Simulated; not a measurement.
**Geometry relaxation, with input and output: PtS₃ (part 1 of 3)**

System: PtS₃ (slab, 4 atoms in the cell).
Method: DFT PBE+D3(BJ), scalar-relativistic, plane waves, PAW, PAW set soft_1, spin-polarised.

The structure derives from an entry of the Crystallography Open Database. The input holds or restrains some coordinates. Forces given for the steps count only the free coordinates. Figures and captions count atoms from 1; the log counts them from 0 in places.

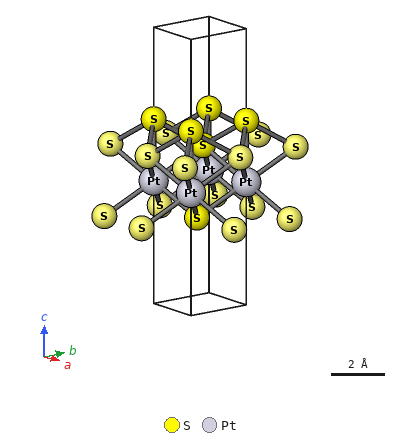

Fig. 1: The input geometry (ball-and-stick view of the cell of the calculation, with the vacuum cut short, seen slightly off an axis; neighbours outside the cell are drawn fainter). An atom can appear more than once, as a periodic image. Near neighbours in the periodic cell (some may lie outside the picture): S has 3 Pt at 2.39 Å; Pt has 7 S at 2.36 to 2.39 Å; S has 3 Pt at 2.39 Å and 3 S at 2.33 Å; S has 1 Pt at 2.36 Å and 3 S at 2.33 Å.

**The input**
```yaml
crystal:
  lattice:
    - [3.5415273038, 0.0, 0.0]
    - [-1.7707636519, 3.0670526133, 0.0]
    - [0.0, 0.0, 17.9835325651]
  atoms:
    - { symbol: S, position: [0.6666666667, 0.3333333333, 0.22242571] }
    - { symbol: Pt, position: [0.0, 0.0, 0.2914758968] }
    - { symbol: S, position: [0.3333333333, 0.6666666667, 0.3605260836] }
    - { symbol: S, position: [1.0, 1.0, 0.4226684981], spin: 2.0 }
basis:
  ecutwfc: 420
kpoints:
  mp_grid: { grid: [9, 9, 1] }
hamiltonian:
  xc: pbe
  pseudopotentials: { kind: paw, paw: { folder: soft_1 } }
  dispersion: d3bj
scf:
  occupations: { method: gaussian, width: 0.05 }
output:
  forces: true
  eigenvalues: true
  populations: true
magnetization:
  spin_polarized: true
relax:
  adjacent_minimum: "off"
  f_tol: 0.025
  max_steps: 16
  constraints: [{ sites: [0, 1, 2] }, { sites: [3], fix: xy }]
efield:
  axis: 3
  dipole_correction: true
  ramp_width: 0.04
```

Run on 1 thread of AMD EPYC (Zen 3), 64 GiB of memory available, shared host.

Launched with:
```bash
dft run input.yaml --threads 1 --pin off --max-ram 3072MiB --backend cpu --events-out ev --progress --plain --runs-dir out
```

**The program's output**
```
Engine: dft, x86_64-unknown-linux-gnu
Pseudopotentials: kind: paw
Pseudopotential: S, paw, valence charge 6, recommended cutoff 420 eV (normal), [file]
Pseudopotential: Pt, paw, valence charge 18, recommended cutoff 420 eV (normal), [file]
Functional definition: PBE
  parameter kappa = 0.804
  parameter beta = 0.06672455060314922
  exchange = pbe_x(kappa = kappa, mu = beta*pi^2/3)
  correlation = pbe_c(beta = beta)
Crystal: 4 atoms, lattice volume = 195.338 Å³
Basis set: ecut = 420 eV, 3775 PW (Γ), exchange–correlation on 48×48×250 points (8 copies of the dense FFT grid, shifted against one another)
Bands: 23, of which v1, the nominal top of the filled ones, is band 18 counted from 1 (17 counted from 0)
Symmetry: 6 space group operations
k-points: 12 of 81 (time reversal used)
Non-local potential: S, projectors of the file, l = 0: 2, l = 1: 2, l = 2: 1
Non-local potential: Pt, projectors of the file, l = 0: 3, l = 1: 2, l = 2: 2, l = 3: 1
PAW form: soft (Blöchl's): semilocal exchange-correlation on the pseudo side does not see the compensation charge
PAW one-centre angular grid: S, 110 points (default); XC on 64 Gauss nodes
PAW one-centre angular grid: Pt, 590 points (default); XC on 64 Gauss nodes
Initial density: superposition of atomic densities (neutral atoms: chi_scale 0, normalization atom)
Starting moments: Σ|m| = 2 μB on 1 of 4 sites
Initial wavefunctions: pseudopotential atomic-orbital guess
Functional: x = pbe(κ = 0.804, μ = 0.2195149727645171), c = pbe(β = 0.06672455060314922)
SCF iter   1: F=—  HF=-15229.841661 eV  |F-HF|=—  |Δ(HF+E_count)|=         —  Δρ=2.59e-2 (↑2.49e-2 ↓2.59e-2)  dr2=6.44e0  dr2_m=1.98e-1  M=0.909 μB ∫|m|=0.994 μB  β_m=0.55  ethr=3.10e-3  p=0.000 e·Å  D=4.27e-6 V/Å  ΔV_dip=-0.00 eV  dr2_dipole=1.53e-1  V_vac-E_F(+/−)=4.42/4.42 eV  ⟨swp⟩=11.0  Hψ=3968  notcnv=0
Mixer restart at iter 1: flushing history
efield: sawtooth ramp at fractional position 0.8025 (placed from the atoms, in the widest stretch of the axis that holds none; the zero of the levels goes with the place), width 0.0400; the density the first Hamiltonian is built on has a dipole p = 0.000 e·Å; the dipole correction subtracts the counter field D = 4.27e-6 V/Å, which shifts the + side's vacuum level by -0.00 eV against the − side's; the planar-averaged density in the ramp window peaks in size at 4.6e-6 e/Å³
preconditioner: auto → none  [insulator: Δε(μ)=0.060 eV  Ē_g=9.446 eV  σ=0.050 eV  W_gap=0.51  n_scr=16 (ndim 8)  ℏωp=14.1 eV  f_vac=0.612  D(μ)=3.89/eV (n_scr^D=10)  ε∞_Penn≈3.2]
SCF iter   2: F=—  HF=-15229.739322 eV  |F-HF|=—  |Δ(HF+E_count)|=   1.02e-1  Δρ=1.63e-2 (↑1.36e-2 ↓1.63e-2)  dr2=5.54e0  dr2_m=9.10e-2  M=0.700 μB ∫|m|=0.782 μB  β_m=0.24  ethr=3.10e-3  p=0.172 e·Å  D=1.60e-1 V/Å  ΔV_dip=-2.87 eV  dr2_dipole=1.03e0  V_vac-E_F(+/−)=4.38/7.25 eV  ⟨swp⟩=4.7  Hψ=1620  notcnv=0  defer=16
preconditioner: auto → LDOS  [metal: Δε(μ)=0.022 eV  Ē_g=9.519 eV  σ=0.050 eV  W_gap=0.24  n_scr=16 (ndim 8)  ℏωp=14.1 eV  f_vac=0.613  D(μ)=3.81/eV (n_scr^D=10)]
spin=Collinear: LDOS preconditioning applied to the charge; magnetization (m = ρ↑ − ρ↓) channel mixes plain (no charge-response kernel on spin).
density mixer auto → msr1: a metal under ldos (density of states about μ 1.01 of a free-electron gas's, 16 screened modes)
SCF iter   3: F=—  HF=-15229.191585 eV  |F-HF|=—  |Δ(HF+E_count)|=   5.48e-1  Δρ=1.05e-2 (↑1.03e-2 ↓1.05e-2)  dr2=3.07e-1  dr2_m=1.08e-1  M=0.609 μB ∫|m|=0.739 μB  β_m=0.56  ethr=3.10e-3  p=0.087 e·Å  D=8.10e-2 V/Å  ΔV_dip=-1.46 eV  dr2_dipole=3.59e-2  V_vac-E_F(+/−)=4.53/5.99 eV  ⟨swp⟩=3.2  Hψ=1076  notcnv=0  defer=18
SCF iter   4: F=—  HF=-15229.609064 eV  |F-HF|=—  |Δ(HF+E_count)|=   4.17e-1  Δρ=3.67e-3 (↑3.67e-3 ↓3.48e-3)  dr2=6.23e-2  dr2_m=1.81e-2  M=0.466 μB ∫|m|=0.536 μB  β_m=0.66  ethr=8.52e-4  p=0.071 e·Å  D=6.56e-2 V/Å  ΔV_dip=-1.18 eV  dr2_dipole=1.67e-2  V_vac-E_F(+/−)=4.70/5.88 eV  ⟨swp⟩=2.8  Hψ=987  notcnv=0  defer=17
SCF iter   5: F=—  HF=-15229.694024 eV  |F-HF|=—  |Δ(HF+E_count)|=         —  Δρ=3.33e-3 (↑3.33e-3 ↓3.22e-3)  dr2=4.69e-3  dr2_m=1.84e-2  M=0.170 μB ∫|m|=0.214 μB  β_m=0.66  ethr=1.73e-4  p=0.047 e·Å  D=4.35e-2 V/Å  ΔV_dip=-0.78 eV  dr2_dipole=6.04e-4  V_vac-E_F(+/−)=4.92/5.70 eV  ⟨swp⟩=3.2  Hψ=1055  notcnv=0  defer=18
SCF iter   6: F=—  HF=-15229.690229 eV  |F-HF|=—  |Δ(HF+E_count)|=   3.80e-3  Δρ=1.40e-3 (↑1.40e-3 ↓1.37e-3)  dr2=8.51e-4  dr2_m=3.11e-3  M=0.099 μB ∫|m|=0.130 μB  β_m=0.83  ethr=1.30e-5  p=0.042 e·Å  D=3.85e-2 V/Å  ΔV_dip=-0.69 eV  dr2_dipole=8.62e-5  V_vac-E_F(+/−)=4.93/5.62 eV  ⟨swp⟩=2.9  Hψ=1152  notcnv=0  defer=18
SCF iter   7: F=—  HF=-15229.692276 eV  |F-HF|=—  |Δ(HF+E_count)|=   2.05e-3  Δρ=4.55e-4 (↑3.93e-4 ↓4.55e-4)  dr2=5.19e-4  dr2_m=2.77e-4  M=0.037 μB ∫|m|=0.051 μB  β_m=0.88  ethr=2.36e-6  p=0.041 e·Å  D=3.82e-2 V/Å  ΔV_dip=-0.69 eV  dr2_dipole=5.57e-5  V_vac-E_F(+/−)=4.92/5.61 eV  ⟨swp⟩=3.1  Hψ=1257  notcnv=0  defer=18
SCF iter   8: F=—  HF=-15229.692572 eV  |F-HF|=—  |Δ(HF+E_count)|=   2.96e-4  Δρ=1.67e-4 (↑1.67e-4 ↓1.58e-4)  dr2=1.68e-4  dr2_m=3.26e-5  M=0.012 μB ∫|m|=0.019 μB  β_m=0.82  ethr=1.44e-6  p=0.042 e·Å  D=3.89e-2 V/Å  ΔV_dip=-0.70 eV  dr2_dipole=4.07e-5  V_vac-E_F(+/−)=4.91/5.61 eV  ⟨swp⟩=2.6  Hψ=1183  notcnv=0  defer=16
SCF iter   9: F=—  HF=-15229.692594 eV  |F-HF|=—  |Δ(HF+E_count)|=   2.17e-5  Δρ=7.65e-5 (↑7.23e-5 ↓7.65e-5)  dr2=2.01e-5  dr2_m=8.15e-6  M=0.005 μB ∫|m|=0.008 μB  β_m=0.91  ethr=4.66e-7  p=0.041 e·Å  D=3.83e-2 V/Å  ΔV_dip=-0.69 eV  dr2_dipole=2.27e-6  V_vac-E_F(+/−)=4.92/5.61 eV  ⟨swp⟩=2.2  Hψ=943  notcnv=0  defer=16
SCF iter  10: F=—  HF=-15229.692604 eV  |F-HF|=—  |Δ(HF+E_count)|=   1.01e-5  Δρ=3.41e-5 (↑3.41e-5 ↓2.90e-5)  dr2=2.97e-6  dr2_m=1.31e-6  M=0.002 μB ∫|m|=0.004 μB  β_m=0.93  ethr=5.59e-8  p=0.041 e·Å  D=3.82e-2 V/Å  ΔV_dip=-0.69 eV  dr2_dipole=3.23e-7  V_vac-E_F(+/−)=4.92/5.61 eV  ⟨swp⟩=2.8  Hψ=1185  notcnv=0  defer=16
SCF iter  11: F=—  HF=-15229.692606 eV  |F-HF|=—  |Δ(HF+E_count)|=   2.07e-6  Δρ=1.21e-5 (↑9.33e-6 ↓1.21e-5)  dr2=9.86e-7  dr2_m=1.30e-7  M=0.001 μB ∫|m|=0.001 μB  β_m=0.84  ethr=8.24e-9  p=0.041 e·Å  D=3.82e-2 V/Å  ΔV_dip=-0.69 eV  dr2_dipole=1.68e-7  V_vac-E_F(+/−)=4.92/5.61 eV  ⟨swp⟩=2.5  Hψ=1098  notcnv=0  defer=16
SCF iter  12: F=—  HF=-15229.692606 eV  |F-HF|=—  |Δ(HF+E_count)|=   3.43e-8  Δρ=3.83e-6 (↑3.83e-6 ↓3.81e-6)  dr2=2.22e-8  dr2_m=2.17e-8  M=0.000 μB ∫|m|=0.000 μB  β_m=0.92  ethr=2.74e-9  p=0.041 e·Å  D=3.81e-2 V/Å  ΔV_dip=-0.69 eV  dr2_dipole=4.76e-11  V_vac-E_F(+/−)=4.92/5.61 eV  ⟨swp⟩=2.1  Hψ=865  notcnv=0  defer=16
SCF iter  13: F=-15229.692606 eV  HF=-15229.692606 eV  |F-HF|=5.18e-9  |Δ(HF+E_count)|=   5.80e-8  Δρ=1.42e-6 (↑1.38e-6 ↓1.42e-6)  dr2=1.45e-8  dr2_m=1.93e-9  M=0.000 μB ∫|m|=0.000 μB  ethr=6.15e-11  p=0.041 e·Å  D=3.81e-2 V/Å  ΔV_dip=-0.69 eV  dr2_dipole=4.49e-10  V_vac-E_F(+/−)=4.92/5.61 eV  ⟨swp⟩=10.0  Hψ=2652  notcnv=0
WARN: the starting moments were not kept: the SCF closed with an absolute magnetisation of 1.0e-4 μB, where they sum to 2 μB in size (1 site). That is at most 0.1 of that sum. Measured as dr2_m measures the in/out step, that magnetisation stands 1.4e-9 eV from none, at or under the dr2_threshold of 1.6e-5 eV: it is no larger than a step whose dr2_m would equal this threshold. The system may hold no moment; this SCF shows only that its start led to no more than that. To try another start: raise the starting moments (crystal.atoms[].spin, magnetization.per_species, magnetization.initial_magnetization, or on a non-collinear deck that types none of these the spinor_matrix: blocks that start its atoms; where the total moment is fixed, keep their sum and leave initial_magnetization as it is; typed ones take the place of any that the run laid by itself, positive ones on a crystal's lanthanoids without a Hubbard term where scf.initial_density.shell_occupations: [] is typed) or, if the notice of its spin-set hold's release reads "site moments contracting" or "site moments show no strong build", lengthen the hold (scf.mixing.spin_hold: { on: { confirm: 4 } }). Each may lead to a state that holds a moment. A second SCF, from the converged charge density, with the starting moments and any scf.initial_density.shell_occupations laid on it anew, would have followed, and was not run: the deck does not ask for one (magnetization.retry_lost_moments is false, the default). To let it run, set magnetization.retry_lost_moments: true and run the deck again, where that key's refused combinations let it; where memory then withholds it, that run's warning says so.
SCF 1 converged in 13 iterations: F = -15229.692606 eV  dr2 = 1.45e-8
  greatest PAW one-centre occupation: 1.000 electrons in one spin orbital (limit 2), on the Pt atom at site 1 (counted from 0), in its partial waves of l = 0
relax step   1: F+E_penalty+E_count = -15229.69260605 eV  Δ(F+E_penalty+E_count) = +0.000e0 eV  max|allowed force component| = 2.730e0 eV/Å  Δτ_max = 0.0000 Å  (13 SCF iters, dr2 threshold 1.56e-5 eV, accepted)
Initial density: handed on by an earlier stage of this run
Starting moments: Σ|m| = 2 μB on 1 of 4 sites; this step starts from the density that it was given
Initial wavefunctions: those handed on with the density
iter 1 solved again at ethr=1.27e-4 eV; its pass at ethr=3.10e-3 eV (dr2=4.56e-2 eV) is discarded
SCF iter   1: F=—  HF=-15229.944624 eV  |F-HF|=—  |Δ(HF+E_count)|=         —  Δρ=3.73e-3 (↑3.29e-3 ↓3.73e-3)  dr2=5.28e-2  dr2_m=1.60e-2  M=0.079 μB ∫|m|=0.123 μB  β_m=0.30  ethr=1.27e-4  p=0.041 e·Å  D=3.81e-2 V/Å  ΔV_dip=-0.69 eV  dr2_dipole=1.65e-2  V_vac-E_F(+/−)=4.98/5.67 eV  ⟨swp⟩=2.0  Hψ=2773  notcnv=0  defer=16
efield: sawtooth ramp at fractional position 0.8025 (handed on by an earlier solve), width 0.0400; the density the first Hamiltonian is built on has a dipole p = 0.041 e·Å; the dipole correction subtracts the counter field D = 3.81e-2 V/Å, which shifts the + side's vacuum level by -0.69 eV against the − side's; the planar-averaged density in the ramp window peaks in size at 4.4e-6 e/Å³
preconditioner: auto → LDOS  [metal: Δε(μ)=0.022 eV  Ē_g=9.215 eV  σ=0.050 eV  W_gap=0.24  n_scr=16 (ndim 8)  ℏωp=14.1 eV  f_vac=0.611  D(μ)=4.80/eV (n_scr^D=30)]
spin=Collinear: LDOS preconditioning applied to the charge; magnetization (m = ρ↑ − ρ↓) channel mixes plain (no charge-response kernel on spin).
SCF iter   2: F=—  HF=-15229.955369 eV  |F-HF|=—  |Δ(HF+E_count)|=   1.07e-2  Δρ=2.64e-3 (↑2.42e-3 ↓2.64e-3)  dr2=3.45e-2  dr2_m=8.55e-3  M=0.074 μB ∫|m|=0.110 μB  β_m=0.60  ethr=1.27e-4  p=0.038 e·Å  D=3.49e-2 V/Å  ΔV_dip=-0.63 eV  dr2_dipole=1.17e-2  V_vac-E_F(+/−)=5.02/5.65 eV  ⟨swp⟩=1.6  Hψ=576  notcnv=0  defer=16
density mixer auto → msr1: a metal under ldos (density of states about μ 1.22 of a free-electron gas's, 16 screened modes)
SCF iter   3: F=—  HF=-15229.970729 eV  |F-HF|=—  |Δ(HF+E_count)|=   1.54e-2  Δρ=6.06e-4 (↑6.06e-4 ↓4.88e-4)  dr2=4.92e-3  dr2_m=3.27e-4  M=0.062 μB ∫|m|=0.067 μB  β_m=0.80  ethr=9.59e-5  p=0.030 e·Å  D=2.74e-2 V/Å  ΔV_dip=-0.49 eV  dr2_dipole=1.23e-3  V_vac-E_F(+/−)=5.10/5.59 eV  ⟨swp⟩=2.5  Hψ=1000  notcnv=0  defer=16
SCF iter   4: F=—  HF=-15229.971273 eV  |F-HF|=—  |Δ(HF+E_count)|=   5.44e-4  Δρ=3.32e-4 (↑3.32e-4 ↓2.49e-4)  dr2=8.41e-4  dr2_m=3.01e-5  M=0.058 μB ∫|m|=0.061 μB  β_m=0.80  ethr=1.37e-5  p=0.029 e·Å  D=2.66e-2 V/Å  ΔV_dip=-0.48 eV  dr2_dipole=1.48e-5  V_vac-E_F(+/−)=5.09/5.57 eV  ⟨swp⟩=2.2  Hψ=915  notcnv=0  defer=16
SCF iter   5: F=—  HF=-15229.971094 eV  |F-HF|=—  |Δ(HF+E_count)|=   1.80e-4  Δρ=1.01e-4 (↑1.01e-4 ↓9.61e-5)  dr2=2.29e-4  dr2_m=2.62e-6  M=0.058 μB ∫|m|=0.060 μB  β_m=0.72  ethr=2.34e-6  p=0.028 e·Å  D=2.56e-2 V/Å  ΔV_dip=-0.46 eV  dr2_dipole=3.00e-5  V_vac-E_F(+/−)=5.11/5.57 eV  ⟨swp⟩=2.8  Hψ=1143  notcnv=0  defer=16
iter 6 did not close the SCF: its close was put off for a magnetic moment that had not settled (scf_convergence_deferred on its scf_iter line)
SCF iter   6: F=-15229.971029 eV  HF=-15229.971070 eV  |F-HF|=4.15e-5  |Δ(HF+E_count)|=   2.34e-5  Δρ=4.92e-5 (↑4.92e-5 ↓4.67e-5)  dr2=4.73e-5  dr2_m=6.63e-7  M=0.058 μB ∫|m|=0.059 μB  β_m=0.82  ethr=2.78e-7  p=0.027 e·Å  D=2.54e-2 V/Å  ΔV_dip=-0.46 eV  dr2_dipole=6.00e-6  V_vac-E_F(+/−)=5.11/5.57 eV  ⟨swp⟩=11.8  Hψ=3096  notcnv=0
iter 7 did not close the SCF: its close was put off for a magnetic moment that had not settled (scf_convergence_deferred on its scf_iter line)
SCF iter   7: F=-15229.971061 eV  HF=-15229.971071 eV  |F-HF|=1.01e-5  |Δ(HF+E_count)|=   4.31e-7  Δρ=3.11e-5 (↑3.11e-5 ↓1.86e-5)  dr2=1.01e-5  dr2_m=4.54e-7  M=0.056 μB ∫|m|=0.058 μB  β_m=0.76  ethr=1.31e-7  p=0.027 e·Å  D=2.52e-2 V/Å  ΔV_dip=-0.45 eV  dr2_dipole=2.38e-6  V_vac-E_F(+/−)=5.11/5.57 eV  ⟨swp⟩=5.9  Hψ=2368  notcnv=0
iter 8 did not close the SCF: its close was put off for a magnetic moment that had not settled (scf_convergence_deferred on its scf_iter line)
SCF iter   8: F=-15229.971070 eV  HF=-15229.971071 eV  |F-HF|=8.22e-7  |Δ(HF+E_count)|=   8.07e-8  Δρ=1.26e-5 (↑1.26e-5 ↓1.21e-5)  dr2=1.33e-6  dr2_m=1.75e-7  M=0.055 μB ∫|m|=0.056 μB  β_m=0.88  ethr=2.81e-8  p=0.027 e·Å  D=2.51e-2 V/Å  ΔV_dip=-0.45 eV  dr2_dipole=1.69e-7  V_vac-E_F(+/−)=5.12/5.57 eV  ⟨swp⟩=5.0  Hψ=1937  notcnv=0
iter 9 did not close the SCF: its close was put off for a magnetic moment that had not settled (scf_convergence_deferred on its scf_iter line)
SCF iter   9: F=-15229.971071 eV  HF=-15229.971072 eV  |F-HF|=5.58e-8  |Δ(HF+E_count)|=   6.32e-7  Δρ=7.67e-6 (↑7.67e-6 ↓5.95e-6)  dr2=1.93e-7  dr2_m=6.04e-8  M=0.054 μB ∫|m|=0.055 μB  β_m=0.89  ethr=3.70e-9  p=0.027 e·Å  D=2.51e-2 V/Å  ΔV_dip=-0.45 eV  dr2_dipole=1.81e-9  V_vac-E_F(+/−)=5.11/5.57 eV  ⟨swp⟩=3.4  Hψ=1779  notcnv=0
iter 10 did not close the SCF: its close was put off for a magnetic moment that had not settled (scf_convergence_deferred on its scf_iter line)
SCF iter  10: F=-15229.971072 eV  HF=-15229.971072 eV  |F-HF|=3.79e-8  |Δ(HF+E_count)|=   1.82e-7  Δρ=5.75e-6 (↑5.75e-6 ↓5.41e-6)  dr2=3.67e-8  dr2_m=5.06e-8  M=0.052 μB ∫|m|=0.054 μB  β_m=0.95  ethr=5.35e-10  p=0.027 e·Å  D=2.51e-2 V/Å  ΔV_dip=-0.45 eV  dr2_dipole=4.88e-9  V_vac-E_F(+/−)=5.11/5.57 eV  ⟨swp⟩=2.5  Hψ=2153  notcnv=0
iter 11 did not close the SCF: its close was put off for a magnetic moment that had not settled (scf_convergence_deferred on its scf_iter line)
SCF iter  11: F=-15229.971072 eV  HF=-15229.971072 eV  |F-HF|=1.21e-7  |Δ(HF+E_count)|=   2.29e-7  Δρ=6.16e-6 (↑4.46e-6 ↓6.16e-6)  dr2=1.64e-7  dr2_m=4.31e-8  M=0.051 μB ∫|m|=0.052 μB  β_m=0.97  ethr=1.02e-10  p=0.027 e·Å  D=2.51e-2 V/Å  ΔV_dip=-0.45 eV  dr2_dipole=3.64e-8  V_vac-E_F(+/−)=5.11/5.57 eV  ⟨swp⟩=2.3  Hψ=2170  notcnv=0
iter 12 did not close the SCF: its close was put off for a magnetic moment that had not settled (scf_convergence_deferred on its scf_iter line)
SCF iter  12: F=-15229.971072 eV  HF=-15229.971072 eV  |F-HF|=3.80e-8  |Δ(HF+E_count)|=   1.68e-7  Δρ=4.64e-6 (↑4.52e-6 ↓4.64e-6)  dr2=5.24e-9  dr2_m=3.70e-8  M=0.050 μB ∫|m|=0.051 μB  β_m=0.99  ethr=1.02e-10  p=0.027 e·Å  D=2.51e-2 V/Å  ΔV_dip=-0.45 eV  dr2_dipole=2.12e-10  V_vac-E_F(+/−)=5.11/5.57 eV  ⟨swp⟩=2.3  Hψ=1888  notcnv=0
SCF iter  13: F=-15229.971073 eV  HF=-15229.971073 eV  |F-HF|=5.05e-8  |Δ(HF+E_count)|=   5.82e-7  Δρ=4.23e-6 (↑4.14e-6 ↓4.23e-6)  dr2=8.69e-8  dr2_m=1.97e-8  M=0.045 μB ∫|m|=0.046 μB  ethr=1.46e-11  p=0.027 e·Å  D=2.51e-2 V/Å  ΔV_dip=-0.45 eV  dr2_dipole=1.43e-8  V_vac-E_F(+/−)=5.12/5.57 eV  ⟨swp⟩=3.0  Hψ=2662  notcnv=0
the starting moments were not kept: the SCF closed with an absolute magnetisation of 4.6e-2 μB, where they sum to 2 μB in size (1 site). That is at most 0.1 of that sum.
SCF 2 converged in 13 iterations: F = -15229.971073 eV  dr2 = 8.69e-8
relax step   2: F+E_penalty+E_count = -15229.97107265 eV  Δ(F+E_penalty+E_count) = -2.785e-1 eV  max|allowed force component| = 1.744e0 eV/Å  Δτ_max = 0.1267 Å  (13 SCF iters, dr2 threshold 1.00e-4 eV, accepted)
[... from here on the SCF iterations and repeated set-up lines of each step are left out, up to the last step ...]
SCF 3 converged in 9 iterations: F = -15230.210957 eV  dr2 = 5.29e-8
relax step   3: F+E_penalty+E_count = -15230.21095678 eV  Δ(F+E_penalty+E_count) = -2.399e-1 eV  max|allowed force component| = 7.925e-1 eV/Å  Δτ_max = 0.1950 Å  (9 SCF iters, dr2 threshold 1.00e-4 eV, accepted)
SCF 4 converged in 11 iterations: F = -15230.324257 eV  dr2 = 1.85e-7
```

The PBE+D3(BJ) relaxation behind this (4 atoms in its input) took 3.5 min (wall time) on one thread of AMD EPYC 7R43 (Zen 3). The machine was shared with other jobs. The program was a development build.
